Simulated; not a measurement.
**Charge state 0 of N_F in BaMgF4 (Cmc2_1)**

How does the lattice of BaMgF4 (Cmc2_1) respond to N_F at charge 0, and which states lie at the filling edge? The model is a cell of 48 host atoms with 1 F taken out and 1 N put in.

Program: an electronic-structure code. Level of theory: plane-wave PAW DFT, PBEsol; relaxation and single points of a defect supercell. Results are calculated unless marked as measured.

### 1. Set-up

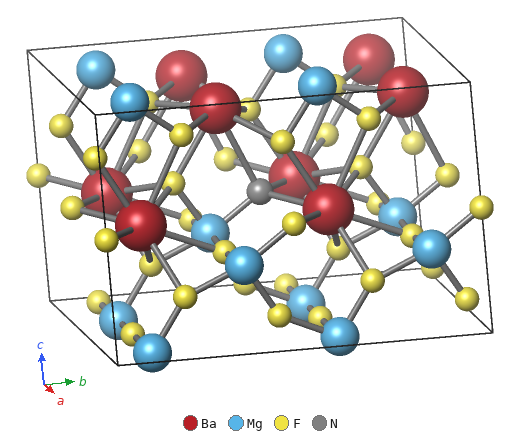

The starting structure, seen slightly off an axis (barium red, magnesium blue, fluorine yellow, nitrogen grey). Some periodic images of atoms are drawn too.

The cell holds 48 atoms: 8 Ba, 8 Mg, 31 F and 1 N. Cell: a = 8.183 Å, b = 11.644 Å, c = 7.564 Å, α = 90.0°, β = 105.7°, γ = 90.0°. It derives from BaMgF4 (space group Cmc2_1). Nearest the centre at fractional (0.582, 0.540, 0.327): N48 at 0.00 Å, Mg27 at 1.95 Å, Ba14 at 2.60 Å, Ba38 at 2.60 Å, F31 at 2.73 Å, F9 at 2.85 Å, F20 at 2.89 Å, F44 at 2.89 Å.

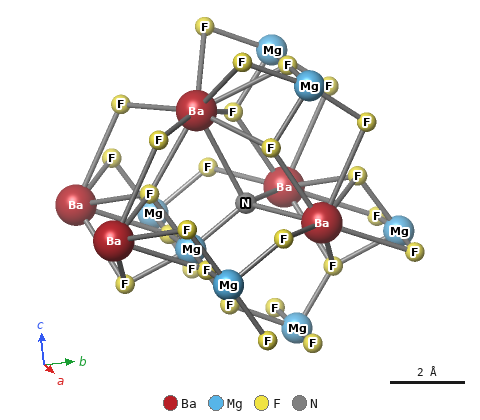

The atoms within 5 Å of the centre.

Coordinates:

```xyz
48
Lattice="8.1833 0.0000 0.0000 0.0000 0.0000 -11.6445 -2.0458 7.2825 0.0000" Properties=species:S:1:pos:R:3 pbc="T T T"
Ba    0.0000    5.0877   -4.9705
Ba    2.0458    2.1948   -2.0594
Mg    0.0000    1.2302   -4.7170
Mg    2.0458    6.0524   -1.8058
F     2.0458    1.1521   -4.6363
F     0.0000    6.1305   -1.7252
F     0.0000    2.8730   -3.6023
F     2.0458    4.4095   -0.6911
F     2.0458    6.8683   -5.7725
F     0.0000    0.4142   -2.8614
F     2.0458    4.8987   -3.3779
F     0.0000    2.3838   -0.4668
Ba    0.0000    5.0877  -10.7927
Ba    2.0458    2.1948   -7.8816
Mg    0.0000    1.2302  -10.5392
Mg    2.0458    6.0524   -7.6281
F     2.0458    1.1521  -10.4586
F     0.0000    6.1305   -7.5474
F     0.0000    2.8730   -9.4245
F     2.0458    4.4095   -6.5134
F     2.0458    6.8683  -11.5947
F     0.0000    0.4142   -8.6836
F     2.0458    4.8987   -9.2001
F     0.0000    2.3838   -6.2890
Ba    4.0916    5.0877   -4.9705
Ba    6.1374    2.1948   -2.0594
Mg    4.0916    1.2302   -4.7170
Mg    6.1374    6.0524   -1.8058
F     6.1374    1.1521   -4.6363
F     4.0916    6.1305   -1.7252
F     4.0916    2.8730   -3.6023
F     6.1374    4.4095   -0.6911
F     6.1374    6.8683   -5.7725
F     4.0916    0.4142   -2.8614
F     6.1374    4.8987   -3.3779
F     4.0916    2.3838   -0.4668
Ba    4.0916    5.0877  -10.7927
Ba    6.1374    2.1948   -7.8816
Mg    4.0916    1.2302  -10.5392
Mg    6.1374    6.0524   -7.6281
F     6.1374    1.1521  -10.4586
F     4.0916    6.1305   -7.5474
F     4.0916    2.8730   -9.4245
F     6.1374    4.4095   -6.5134
F     6.1374    6.8683  -11.5947
F     4.0916    0.4142   -8.6836
F     6.1374    4.8987   -9.2001
N     4.0916    2.3838   -6.2890
```

Screening for the image-charge correction: ε∞ = (2.39, 2.29, 2.36), ε0 = (8.30, 18.84, 8.73), computed on the host (DFPT, PBEsol).

The cell's shortest repeat is 7.6 Å.

Spin is on, and the cell's moment is fixed at 2 μB.

### 2. Relaxation, PBEsol

Each atom starts 0.03 Å or so off its site in a random direction. Forces are taken at one point at (¼, ¼, ¼). The moment is locked at 2 μB to get this spin state; other moments, where tried, are runs of their own.

Contents of q0_M2.relax/input.yaml:

```yaml
crystal:
  lattice:
    - [4.09162614, 0.0, 0.0]
    - [0.0, 0.0, -5.82223004]
    - [-2.04581307, 7.28253357, 0.0]
  atoms:
    - { symbol: Ba, position: [0.34931166, 0.8537078, 0.69862332] }
    - { symbol: Ba, position: [0.65068834, 0.3537078, 0.30137668] }
    - { symbol: Mg, position: [0.08446045, 0.81016459, 0.1689209] }
    - { symbol: Mg, position: [0.91553955, 0.31016459, 0.8310791] }
    - { symbol: F, position: [0.57909845, 0.79631441, 0.15819691] }
    - { symbol: F, position: [0.42090155, 0.29631441, 0.84180309] }
    - { symbol: F, position: [0.19725258, 0.61870675, 0.39450515] }
    - { symbol: F, position: [0.80274742, 0.11870675, 0.60549485] }
    - { symbol: F, position: [0.97156269, 0.99145506, 0.94312539] }
    - { symbol: F, position: [0.02843731, 0.49145506, 0.05687461] }
    - { symbol: F, position: [0.83633294, 0.58017139, 0.67266589] }
    - { symbol: F, position: [0.16366706, 0.08017139, 0.32733411] }
  supercell: [2, 2, 1]
  defects: [{ substitution: { at: 47, symbol: "N" } }]
basis:
  ecutwfc: 420
  xc_grid: 2
hamiltonian:
  xc: pbesol
kpoints:
  mp_grid: { grid: [1, 1, 1], shift: [0.25, 0.25, 0.25] }
magnetization:
  spin_polarized: true
  initial_magnetization: 2
  spin_locking: { lock_magnetization: hard }
scf:
  occupations: { method: fixed }
  max_iter: 80
output:
  forces: true
  charged_corrections: { epsilon: [2.39, 2.29, 2.36], static_epsilon: [8.3, 18.84, 8.73] }
relax:
  f_tol: 0.03
  max_steps: 80
  random_displacement: { amplitude: 0.03, seed: 35 }
checkpoint:
  write: "../q0_M2.relax.run"
  compress: false
  write_wavefunctions: true
  write_every: 100000
```

On the command line:

```bash
$ dft run input.yaml --threads 4 --pin off --max-ram 6594MiB --backend cpu --events-out ev --progress --plain --runs-dir out
```

Numbers of over 12 decimals in the logs are rounded to 6 here.

The log of the run:

```text
[... repeated set-up lines and file paths are left out, and long positions are rounded to six places ...]
Engine: dft, aarch64-unknown-linux-gnu
Pseudopotentials: kind: paw
Pseudopotential: Ba, paw, valence charge 10, recommended cutoff 420 eV (normal), Ba.paw
Pseudopotential: Mg, paw, valence charge 10, recommended cutoff 420 eV (normal), Mg.paw
Pseudopotential: F, paw, valence charge 7, recommended cutoff 420 eV (normal), F.paw
Pseudopotential: N, paw, valence charge 5, recommended cutoff 420 eV (normal), N.paw
Functional definition: PBEsol
  exchange = pbesol_x
  correlation = pbesol_c
Crystal: 48 atoms, lattice volume = 693.949 Å³
Basis set: ecut = 420 eV, 13585 PW (Γ), exchange–correlation on 120×160×108 points (8 copies of the dense FFT grid, shifted against one another)
Bands: 240, of which v1, the nominal top of the filled ones, is band 191 counted from 1 (190 counted from 0)
Symmetry: 1 space group operations
k-points: 1
Non-local potential: Ba, projectors of the file, l = 0: 3, l = 1: 2, l = 2: 2, l = 3: 2
Non-local potential: Mg, projectors of the file, l = 0: 3, l = 1: 2, l = 2: 1
Non-local potential: F, projectors of the file, l = 0: 2, l = 1: 2, l = 2: 1
Non-local potential: N, projectors of the file, l = 0: 2, l = 1: 2, l = 2: 1
PAW form: soft (Blöchl's): semilocal exchange-correlation on the pseudo side does not see the compensation charge
PAW frozen core: Ba, regenerated for the run's functional, and the local potential with it (the file was generated under x = pbe(κ = 0.804, μ = 0.219515), c = pbe(β = 0.066725))
PAW frozen core: Mg, regenerated for the run's functional, and the local potential with it (the file was generated under x = pbe(κ = 0.804, μ = 0.219515), c = pbe(β = 0.066725))
PAW frozen core: F, regenerated for the run's functional, and the local potential with it (the file was generated under x = pbe(κ = 0.804, μ = 0.219515), c = pbe(β = 0.066725))
PAW frozen core: N, regenerated for the run's functional, and the local potential with it (the file was generated under x = pbe(κ = 0.804, μ = 0.219515), c = pbe(β = 0.066725))
PAW one-centre angular grid: Ba, 194 points (default); XC on 64 Gauss nodes
PAW one-centre angular grid: Mg, 110 points (default); XC on 64 Gauss nodes
PAW one-centre angular grid: F, 110 points (default); XC on 64 Gauss nodes
PAW one-centre angular grid: N, 110 points (default); XC on 64 Gauss nodes
Initial density: superposition of atomic densities (chi_scale 0.1, normalization cell, long waves kept (reshape's long-wave potential 0.43 eV rms))
Starting moments: Σ|m| = 2 μB on 48 of 48 sites
Initial wavefunctions: pseudopotential atomic-orbital guess
Functional: x = pbesol(κ = 0.804, μ = 0.123457), c = pbesol(β = 0.046)
SCF iter   1: F=—  HF=-87518.993295 eV  |F-HF|=—  |Δ(HF+E_count)|=         —  Δρ=8.46e-2 (↑7.44e-2 ↓8.46e-2)  dr2=2.03e2  dr2_m=1.38e0  M=2.000 μB ∫|m|=2.130 μB  β_m=0.30  ethr=3.10e-3  ⟨swp⟩=8.5  Hψ=1655  notcnv=0  defer=89
preconditioner: auto → Resta (q_TF=auto, 2.470 Å⁻¹)  ε∞=4.2  [insulator: Δε(μ)=0.071 eV  Ē_g=13.786 eV  n_scr=174 (ndim 8)  ℏωp=24.5 eV  f_vac=0.000  ε∞_Penn≈4.2]
spin=Collinear: Resta preconditioning applied to the charge; magnetization (m = ρ↑ − ρ↓) channel mixes plain (no charge-response kernel on spin).
SCF iter   2: F=—  HF=-87480.551328 eV  |F-HF|=—  |Δ(HF+E_count)|=    3.84e1  Δρ=3.56e-2 (↑2.75e-2 ↓3.56e-2)  dr2=2.71e1  dr2_m=1.45e0  M=2.000 μB ∫|m|=2.190 μB  β_m=0.34  ethr=3.10e-3  ⟨swp⟩=5.0  Hψ=907  notcnv=0  defer=93
SCF iter   3: F=—  HF=-87475.307042 eV  |F-HF|=—  |Δ(HF+E_count)|=    5.24e0  Δρ=2.12e-2 (↑1.65e-2 ↓2.12e-2)  dr2=9.97e0  dr2_m=8.04e-1  M=2.000 μB ∫|m|=2.151 μB  β_m=0.52  ethr=3.10e-3  ⟨swp⟩=3.0  Hψ=772  notcnv=0  defer=93
SCF iter   4: F=—  HF=-87472.810553 eV  |F-HF|=—  |Δ(HF+E_count)|=    2.50e0  Δρ=7.09e-3 (↑6.72e-3 ↓7.09e-3)  dr2=1.69e0  dr2_m=7.87e-2  M=2.000 μB ∫|m|=2.093 μB  β_m=0.57  ethr=2.61e-3  ⟨swp⟩=3.5  Hψ=769  notcnv=0  defer=92
SCF iter   5: F=—  HF=-87472.433084 eV  |F-HF|=—  |Δ(HF+E_count)|=   3.77e-1  Δρ=2.73e-3 (↑2.30e-3 ↓2.73e-3)  dr2=1.47e-1  dr2_m=3.48e-3  M=2.000 μB ∫|m|=2.057 μB  β_m=0.73  ethr=4.44e-4  ⟨swp⟩=4.0  Hψ=792  notcnv=0  defer=94
SCF iter   6: F=—  HF=-87472.486245 eV  |F-HF|=—  |Δ(HF+E_count)|=   5.32e-2  Δρ=1.25e-3 (↑1.08e-3 ↓1.25e-3)  dr2=3.00e-2  dr2_m=1.04e-3  M=2.000 μB ∫|m|=2.051 μB  β_m=0.74  ethr=3.85e-5  ⟨swp⟩=3.0  Hψ=805  notcnv=0  defer=94
SCF iter   7: F=—  HF=-87472.495098 eV  |F-HF|=—  |Δ(HF+E_count)|=   8.85e-3  Δρ=5.48e-4 (↑3.41e-4 ↓5.48e-4)  dr2=3.50e-3  dr2_m=4.24e-4  M=2.000 μB ∫|m|=2.049 μB  β_m=0.82  ethr=7.86e-6  ⟨swp⟩=4.0  Hψ=658  notcnv=0  defer=94
SCF iter   8: F=—  HF=-87472.497807 eV  |F-HF|=—  |Δ(HF+E_count)|=   2.71e-3  Δρ=2.94e-4 (↑2.04e-4 ↓2.94e-4)  dr2=9.67e-4  dr2_m=9.11e-5  M=2.000 μB ∫|m|=2.047 μB  β_m=0.84  ethr=9.16e-7  ⟨swp⟩=3.0  Hψ=768  notcnv=0  defer=94
SCF iter   9: F=—  HF=-87472.498096 eV  |F-HF|=—  |Δ(HF+E_count)|=   2.89e-4  Δρ=1.55e-4 (↑1.11e-4 ↓1.55e-4)  dr2=2.91e-4  dr2_m=2.78e-5  M=2.000 μB ∫|m|=2.047 μB  β_m=0.82  ethr=2.53e-7  ⟨swp⟩=2.5  Hψ=646  notcnv=0  defer=94
SCF iter  10: F=—  HF=-87472.498106 eV  |F-HF|=—  |Δ(HF+E_count)|=   1.02e-5  Δρ=4.77e-5 (↑2.88e-5 ↓4.77e-5)  dr2=2.52e-5  dr2_m=3.28e-6  M=2.000 μB ∫|m|=2.047 μB  β_m=0.91  ethr=7.62e-8  ⟨swp⟩=2.5  Hψ=678  notcnv=0  defer=94
SCF iter  11: F=-87472.498106 eV  HF=-87472.498113 eV  |F-HF|=7.21e-6  |Δ(HF+E_count)|=   7.06e-6  Δρ=2.61e-5 (↑2.59e-5 ↓2.61e-5)  dr2=1.18e-5  dr2_m=5.73e-7  M=2.000 μB ∫|m|=2.047 μB  ethr=5.89e-9  ⟨swp⟩=4.0  Hψ=1622  notcnv=0
SCF 1 converged in 11 iterations: F = -87472.498106 eV  dr2 = 1.18e-5
  greatest PAW one-centre occupation: 1.000 electrons in one spin orbital (limit 2), on the Mg atom at site 26 (counted from 0), in its partial waves of l = 0
relax step   1: F+E_penalty+E_count = -87472.49810606 eV  Δ(F+E_penalty+E_count) = +0.000e0 eV  max|allowed force component| = 1.198e0 eV/Å  Δτ_max = 0.0000 Å  (11 SCF iters, dr2 threshold 2.25e-5 eV, accepted)
[... the SCF cycles and remarks between the steps are left out from here to the last step ...]
relax step   2: F+E_penalty+E_count = -87472.54495685 eV  Δ(F+E_penalty+E_count) = -4.685e-2 eV  max|allowed force component| = 9.217e-1 eV/Å  Δτ_max = 0.1796 Å  (7 SCF iters, dr2 threshold 8.97e-5 eV, accepted)
relax step   3: F+E_penalty+E_count = -87472.69897072 eV  Δ(F+E_penalty+E_count) = -1.540e-1 eV  max|allowed force component| = 3.143e-1 eV/Å  Δτ_max = 0.1029 Å  (6 SCF iters, dr2 threshold 5.31e-5 eV, accepted)
relax step   4: F+E_penalty+E_count = -87472.74376106 eV  Δ(F+E_penalty+E_count) = -4.479e-2 eV  max|allowed force component| = 1.466e-1 eV/Å  Δτ_max = 0.0352 Å  (5 SCF iters, dr2 threshold 1.15e-5 eV, accepted)
relax step   5: F+E_penalty+E_count = -87472.74695675 eV  Δ(F+E_penalty+E_count) = -3.196e-3 eV  max|allowed force component| = 4.263e-2 eV/Å  Δτ_max = 0.0071 Å  (5 SCF iters, dr2 threshold 2.50e-6 eV, accepted)
SCF iter   1: F=—  HF=-87472.749285 eV  |F-HF|=—  |Δ(HF+E_count)|=         —  Δρ=1.21e-3 (↑1.02e-3 ↓1.21e-3)  dr2=1.40e-2  dr2_m=2.51e-3  M=2.000 μB ∫|m|=2.050 μB  β_m=0.30  ethr=3.12e-5  ⟨swp⟩=5.0  Hψ=972  notcnv=0  defer=94
SCF iter   2: F=—  HF=-87472.748367 eV  |F-HF|=—  |Δ(HF+E_count)|=   9.18e-4  Δρ=8.31e-4 (↑6.95e-4 ↓8.31e-4)  dr2=6.27e-3  dr2_m=1.35e-3  M=2.000 μB ∫|m|=2.050 μB  β_m=0.61  ethr=3.67e-6  ⟨swp⟩=2.5  Hψ=613  notcnv=0  defer=94
SCF iter   3: F=—  HF=-87472.748612 eV  |F-HF|=—  |Δ(HF+E_count)|=   2.45e-4  Δρ=1.63e-4 (↑8.38e-5 ↓1.63e-4)  dr2=1.44e-4  dr2_m=5.37e-5  M=2.000 μB ∫|m|=2.049 μB  β_m=0.77  ethr=1.64e-6  ⟨swp⟩=2.5  Hψ=639  notcnv=0  defer=94
SCF iter   4: F=—  HF=-87472.748701 eV  |F-HF|=—  |Δ(HF+E_count)|=   8.91e-5  Δρ=8.18e-5 (↑6.86e-5 ↓8.18e-5)  dr2=7.89e-5  dr2_m=5.30e-6  M=2.000 μB ∫|m|=2.050 μB  β_m=0.68  ethr=3.76e-8  ⟨swp⟩=2.0  Hψ=747  notcnv=0  defer=91
SCF iter   5: F=—  HF=-87472.748374 eV  |F-HF|=—  |Δ(HF+E_count)|=   3.27e-4  Δρ=2.43e-5 (↑1.31e-5 ↓2.43e-5)  dr2=3.38e-6  dr2_m=1.30e-6  M=2.000 μB ∫|m|=2.050 μB  β_m=0.84  ethr=2.07e-8  ⟨swp⟩=2.0  Hψ=695  notcnv=0  defer=87
SCF iter   6: F=—  HF=-87472.748376 eV  |F-HF|=—  |Δ(HF+E_count)|=   2.39e-6  Δρ=1.23e-5 (↑4.48e-6 ↓1.23e-5)  dr2=7.65e-7  dr2_m=2.86e-7  M=2.000 μB ∫|m|=2.050 μB  β_m=0.92  ethr=8.85e-10  ⟨swp⟩=2.0  Hψ=665  notcnv=0  defer=87
SCF iter   7: F=—  HF=-87472.748377 eV  |F-HF|=—  |Δ(HF+E_count)|=   5.47e-7  Δρ=5.63e-6 (↑4.13e-6 ↓5.63e-6)  dr2=3.07e-7  dr2_m=3.69e-8  M=2.000 μB ∫|m|=2.050 μB  β_m=0.89  ethr=2.00e-10  ⟨swp⟩=2.5  Hψ=715  notcnv=0  defer=87
iter 8 did not close the SCF: its close was put off for a magnetic moment that had not settled (scf_convergence_deferred on its scf_iter line)
SCF iter   8: F=-87472.748377 eV  HF=-87472.748377 eV  |F-HF|=6.06e-8  |Δ(HF+E_count)|=   6.72e-9  Δρ=2.95e-6 (↑2.29e-6 ↓2.95e-6)  dr2=9.32e-8  dr2_m=8.62e-9  M=2.000 μB ∫|m|=2.050 μB  β_m=0.84  ethr=2.62e-11  ⟨swp⟩=3.0  Hψ=1567  notcnv=0
SCF iter   9: F=-87472.748377 eV  HF=-87472.748377 eV  |F-HF|=1.02e-9  |Δ(HF+E_count)|=   8.18e-9  Δρ=6.94e-7 (↑5.10e-7 ↓6.94e-7)  dr2=5.70e-9  dr2_m=7.97e-10  M=2.000 μB ∫|m|=2.050 μB  ethr=2.44e-11  ⟨swp⟩=2.0  Hψ=1357  notcnv=0
SCF 6 converged in 9 iterations: F = -87472.748377 eV  dr2 = 5.70e-9
relax step   6: F+E_penalty+E_count = -87472.74837677 eV  Δ(F+E_penalty+E_count) = -1.420e-3 eV  max|allowed force component| = 2.204e-2 eV/Å  Δτ_max = 0.0215 Å  (9 SCF iters, accepted)
NSCF: frozen V_eff on 1 k-points
the band table was solved once a step of the walk had ended and its energy, with any forces and stress, was formed, with the checks that follow a solve (2213 applications of the Hamiltonian). They found nothing against the state; [...]
SCF converged after 9 iterations
Stability checked in part: among states of this total moment the steps that led to this state did not find it unstable. No probe was made; neither looks for a lower state of another moment (fixed_total_moment; see scf.lower_state_search)
Magnetization: 2.0000 μB (192.0000 up, 190.0000 down)
Absolute magnetization: 2.0497 μB (∫|ρ↑−ρ↓|, with the PAW one-centre terms)
Spin contamination: 0.0059 ħ² per cell (⟨S²⟩ above its minimum at these occupations)
Per-site moments (μB) at R_I (Å): [(0.000200966, 1.071411), (0.000134265, 1.063480), (-1.154889516587512e-6, 0.804797), [... 45 left out ...]
Free energy (F): -87472.748377 eV
Harris-Foulkes:  -87472.748377 eV  (|F-HF|=1.02e-9)
Internal energy: -87472.748377 eV  (E = F + TS)
E sigma→0 (E₀):  -87472.748377 eV
Fermi energy:    6.149165 (↑ 5.224587, ↓ 6.149165) eV
--- Per-component energies (eV) ---
  E_band       = -3795.934535
  E_kinetic    = 8519.665896
  E_local      = -34909.659206  (includes V_loc(G=0)·N_el)
  E_nonlocal   = 3566.122108
  E_hartree    = 13114.980578
  E_xc         = -4087.332702
  E_vxc        = -4635.819480  (∫ρ·V_xc dr)
  E_paw        = -49498.840370  (= ΣΔE_a)
  E_vpaw       = -2566.272370  (= ΣTr[D̂ρ^β])
  E_aug_tail   = 0.063508  (compensation charges beyond the density's cutoff)
  E_ewald      = -24180.774373
  E_core_change = 3.026184  (= ΣΔE_core)
  E_smearing   = -0.000000  (= −TS)
  E_closure    = 0.000000  (closes the sum)
  Σ components = -87472.748377   (vs F -87472.748377, Δ=0.00e0)
--- Forces (eV/Å), atoms counted from 1 ---
  atom   1  Ba    -0.00223284    -0.00472439     0.00052750
  atom   2  Ba    -0.00804741    -0.00141892    -0.00422580
  [... 2 atoms left out ...]
  atom   5  F     -0.00033604     0.00015706    -0.00153530
  [... 3 atoms left out ...]
  atom   9  F      0.00528936     0.00962865    -0.00514934
  [... 4 atoms left out ...]
  atom  14  Ba     0.00691149     0.00362163     0.00689777
  [... 5 atoms left out ...]
  atom  20  F     -0.01224568     0.00917660     0.00033081
  [... 6 atoms left out ...]
  atom  27  Mg    -0.00878168    -0.01831784     0.01553334
  [... 1 atom left out ...]
  atom  29  F     -0.00153978     0.00376539    -0.00150487
  [... 1 atom left out ...]
  atom  31  F      0.00118189     0.00123438    -0.00722521
  [... 6 atoms left out ...]
  atom  38  Ba    -0.00414550     0.01125717    -0.00312394
  [... 5 atoms left out ...]
  atom  44  F      0.01025251     0.00821757     0.00401939
  [... 3 atoms left out ...]
  atom  48  N      0.00734914    -0.02204280    -0.01179078
  max |Σ_I F_I| component: 6.53e-5 eV/Å
--- Band table (eV) ---
  k-point 0 ↑: bands = ["-66.9353", "-66.9286", "-66.9228", "-66.9065", [... 232 left out ...] "14.8588", "14.9055", "15.1216", "15.1618"]
  k-point 0 ↓: bands = ["-66.9353", "-66.9285", "-66.9228", "-66.9065", [... 232 left out ...] "14.8795", "15.0056", "15.1580", "15.2269"]
--- Relaxed structure (6 steps of the walk, 6 accepted, 0 SCFs on fresh bases) ---
  F+E_penalty+E_count = -87472.74837677 eV   max|allowed force component| = 2.204e-2 eV/Å
  atoms:
    - { symbol: Ba, position: [0.174357, 0.427248, 0.697989] }
    - { symbol: Ba, position: [0.325151, 0.177803, 0.302770] }
    [... 2 atoms left out ...]
    - { symbol: F, position: [0.287230, 0.393741, 0.152437] }
    [... 3 atoms left out ...]
    - { symbol: F, position: [0.482534, 0.493451, 0.938727] }
    [... 4 atoms left out ...]
    - { symbol: Ba, position: [0.324949, 0.683705, 0.309713] }
    [... 5 atoms left out ...]
    - { symbol: F, position: [0.400912, 0.558735, 0.605280] }
    [... 6 atoms left out ...]
    - { symbol: Mg, position: [0.540701, 0.400216, 0.162795] }
    [... 1 atom left out ...]
    - { symbol: F, position: [0.787800, 0.394196, 0.146719] }
    [... 1 atom left out ...]
    - { symbol: F, position: [0.599655, 0.308322, 0.395182] }
    [... 6 atoms left out ...]
    - { symbol: Ba, position: [0.829544, 0.683959, 0.309520] }
    [... 5 atoms left out ...]
    - { symbol: F, position: [0.901791, 0.558600, 0.605569] }
    [... 3 atoms left out ...]
    - { symbol: N, position: [0.584403, 0.543691, 0.336888] }
```

The job ended after 1.8 min (4 threads of Arm Neoverse V1, shared host; peak memory 2 GiB; 7 min of CPU time).

(Continued in part 2 of 3.)

[Logs are printed without paths, hosts, clocks, repeated set-up lines and the standing remarks that a program may print on its own settings, such as how far it seeks lower states.]

[Hosts, paths, dates, database ids (printed as entryN), source tags and the programs' standing remarks are cut or masked in the printed files.]

[A defect's name tells the site on which it was built; relaxed atoms can leave that site.]

[For some hosts the program warned that the k-mesh of the response run may be too coarse for force constants and the static dielectric constant; such warnings are not shown here.]
